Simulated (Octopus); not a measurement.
System: NbRu, space group Pm-3m (No. 221).

Structure:
```yaml
crystal:
  lattice:
    - [3.18400, 0.00000, 0.00000]
    - [0.00000, 3.18400, 0.00000]
    - [0.00000, 0.00000, 3.18400]
  atoms:
    - { symbol: Ru, position: [0.50000, 0.50000, 0.50000] }
    - { symbol: Nb, position: [0.00000, 0.00000, 0.00000] }
```

Computed with Octopus 16.4: DFT on a real-space grid with pseudopotentials, no spin polarisation; energies at scaled volumes of the given cell, shape and fractions fixed, counted from the fit's minimum, third-order Birch-Murnaghan fit. Level: PBEsol.

| setting | value |
| --- | --- |
| k mesh | 8×8×8 |
| occupations | Fermi–Dirac |
| smearing width | 0.05 eV |
| potentials | pseudodojo_pbesol |
| program settings | grid points 27,27,27 |

Describe the result: the energy against volume. The volume takes the values 15.17, 15.49, 15.82, 16.14, 16.46, 16.79, 17.11 Å³/atom.

A third-order Birch–Murnaghan fit gives V0 = 15.51 Å³/atom, B0 = 242 GPa. The energy is 6 meV/atom at volume 15.17 Å³/atom and 110 meV/atom at 17.11 Å³/atom; the lowest computed point is at volume 15.49 Å³/atom (0 meV/atom), in a single well.

| volume (Å³/atom) | energy (meV/atom) |
| --- | --- |
| 15.17 | 6 |
| 15.49 | 0 |
| 15.82 | 5 |
| 16.14 | 18 |
| 16.46 | 41 |
| 16.79 | 72 |
| 17.11 | 110 |

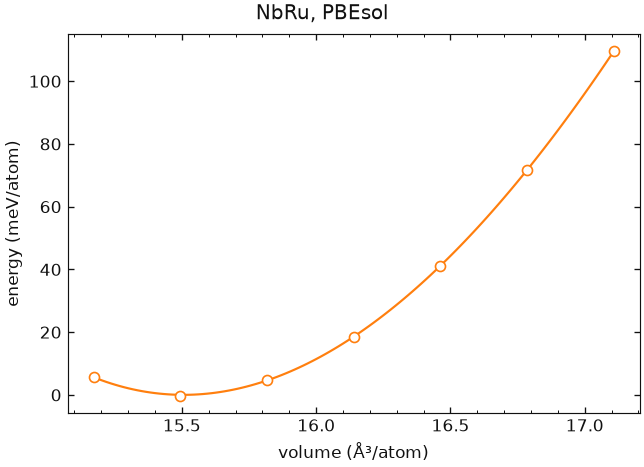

Run times: 8 timed runs behind this (PBEsol equation of state; inputs of 2 atoms) needed 4.1 to 30 min of wall time each (median 4.2 min), on one thread of Arm Neoverse V2. The hosts were shared, so the times are rough.
